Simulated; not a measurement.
# Relaxation around Na on the Ba site in BaO

Na on the Ba site in BaO, a crystal with space group Fm3̄m: neutral, in a supercell of 54 atoms whose total spin moment was set to 1 μB. The atoms were relaxed with r²SCAN.

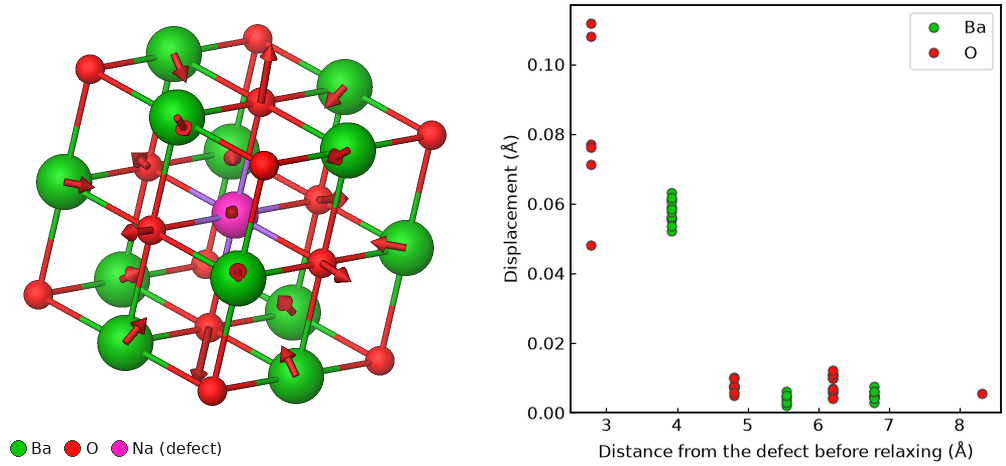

Left: the surroundings of the defect before relaxing, with arrows 13 times as long as the displacements. Right: how far each other atom moves.

The nearest neighbours of the Na atom are six O. Their distance from it grows from 2.77 to 2.85 Å on average. They don't all do so alike: afterwards they lie between 2.79 and 2.88 Å away. The largest displacement of another atom is 0.11 Å; beyond 5.9 Å, half the shortest distance between a defect and its periodic image, no atom moves by more than 0.02 Å.

Measured cost: 12 min on 4 threads of Intel Xeon Platinum 8259CL at 2.50GHz (Skylake/Cascade Lake), shared host (relaxation of atoms, r2SCAN, spin-polarised, Ba26NaO27, 54 atoms, k-mesh 1×1×1, cutoff 500 eV).
